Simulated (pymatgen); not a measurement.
# Pb₂OF₂ seen with X-rays and with neutrons

Pb₂OF₂ (space group P4₂/nmc, No. 137), with a = 8.155 Å and c = 5.722 Å. The two patterns below are simulations from the same structure, for Cu Kα radiation (1.5418 Å) and neutrons of 1.909 Å (without magnetic scattering). The axis Q = 4π sin θ/λ doesn’t depend on the wavelength, so lines of the same planes stand at the same place.

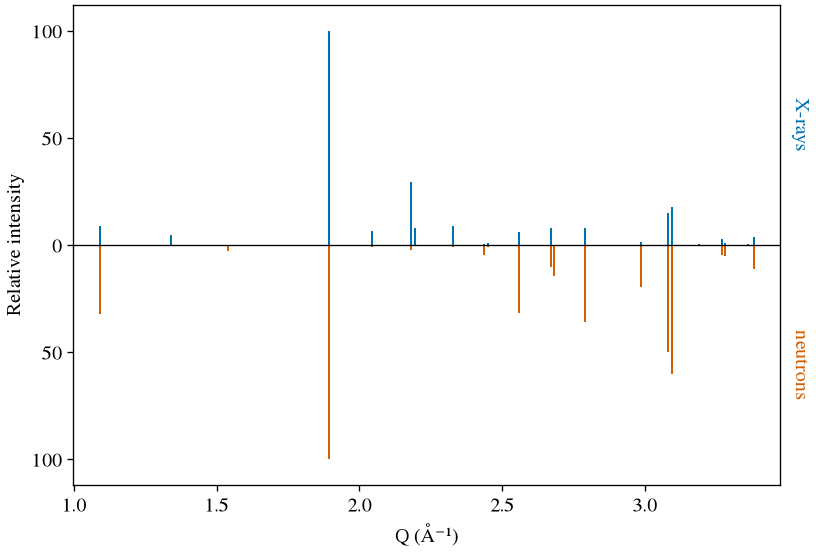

(201), at d = 3.321 Å, is the strongest line with both in the range shown. (222) goes from 17 % with X-rays to 60 % with neutrons. (220) goes from 29 % with X-rays to 2 % with neutrons. X-rays scatter from electrons, so Pb with 82 of them outweighs O with 8, and the atoms' scattering falls off towards high Q. Neutrons scatter from nuclei, without such a fall-off, and with scattering lengths that have nothing to do with the number of electrons: 9.4 fm for Pb, 5.7 fm for F and 5.8 fm for O. The X-ray pattern was computed with B factors of 0.8 to 1.3 Å², the neutron pattern with B factors of 0.8 to 1.9 Å². Both patterns are scaled to their strongest line in the range shown; lines under about 0.5 % are missing.

Wall times of the underlying runs (pymatgen, Pb2OF2), all on 1 thread of AMD EPYC 7R43 (Zen 3), shared host:

| run | wall time |
| --- | --- |
| X-ray powder pattern | 2.3 s |
| neutron powder pattern | 2.8 s |
